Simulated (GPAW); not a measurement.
## NaScSe2 (R-3m): refractive index against wavelength

The refractive index of NaScSe2 (R-3m) along x below the direct gap (1.94 eV on the mesh) is read from one computed spectrum, n = √(Re ε). x, y and z are the Cartesian axes of the input cell.

It takes space group R-3m (No. 166, trigonal). Conventional cell: a = 3.919 Å, b = 3.919 Å, c = 20.708 Å, α = 90.00°, β = 90.00°, γ = 120.00°. Around Se on site c lie 3 Sc at 2.72 Å and 3 Na at 2.98 Å. Around Sc on site b lie 6 Se at 2.72 Å. Na on site a has 6 Se at 2.98 Å as nearest neighbours.

Method: GPAW 26.7.0, PBE, RPA, k-mesh 9×9×9, local fields up to 60 eV, Lorentzian half width 0.15 eV.

Launch of the response step: `OMP_NUM_THREADS=1 python df.py`. The run took 18.1 min, its band step included, on 1 thread of Arm Neoverse V1 (shared host).

```
wavelength (nm)  photon energy E (eV)       n
           3000                 0.413  2.7272
           2000                 0.620  2.7487
           1550                 0.800       ?
           1310                 0.946  2.8052
           1064                 1.165  2.8639
```

In the single-oscillator model n² − 1 = E₀E_d/(E₀² − E²), so 1/(n² − 1) = E₀/E_d − E²/(E₀E_d) is linear in E².

Working, on the rows shown:

| x = E² (eV²) | y = 1/(n² − 1) |
| --- | --- |
| 0.170801 | 0.155337 |
| 0.384302 | 0.152547 |
| 0.895757 | 0.145578 |
| 1.35784 | 0.138852 |

Means: x̄ = 0.70218, ȳ = 0.14808. Σ(x − x̄)(y − ȳ) = -0.01181, Σ(x − x̄)² = 0.8508. Slope = -0.01181 / 0.8508 = -0.01388; intercept = ȳ − slope · x̄ = 0.15783. Turned back into n, the line misses the rows shown by at most 0.0016.

Question: What does the fit predict for the withheld row, and how well does it do?

Answer: At x = 0.63984 the line gives y = 0.14894, that is 2.7774. The run gave 2.7760, so the interpolation is off by 0.0014, 1.0 % of the range in the table.

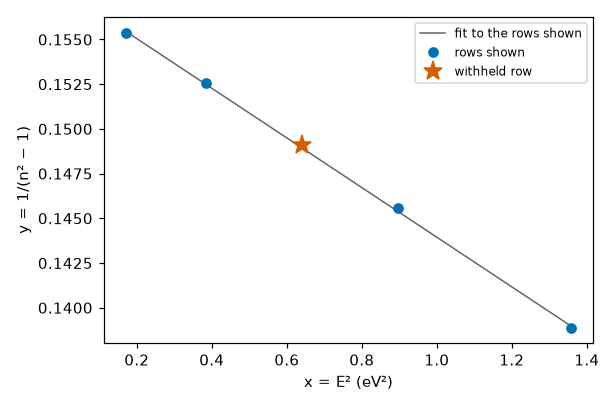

Refitted with all rows, the slope is -0.01389 and the intercept 0.15787. These give E₀ = √(intercept/−slope) = 3.37 eV and E_d = E₀/intercept = 21.4 eV; E₀ is 1.7 times the direct gap. The electronic limit at long wavelengths, without lattice vibrations, is n = √(1 + 1/intercept) = 2.708. Excitons are left out; PBE gaps are as a rule too small. The values come from a sum over the points of one k-mesh and carry its error, which grows as the direct gap shrinks. This version of GPAW has incomplete matrix elements in the optical limit, which can lower ε − 1 by up to a tenth where first-row anions or d states rule. Spin-orbit coupling is left out.

[Logs are printed without paths, hosts, clocks, repeated set-up lines and the standing remarks that a program may print on its own settings, such as how far it seeks lower states.]
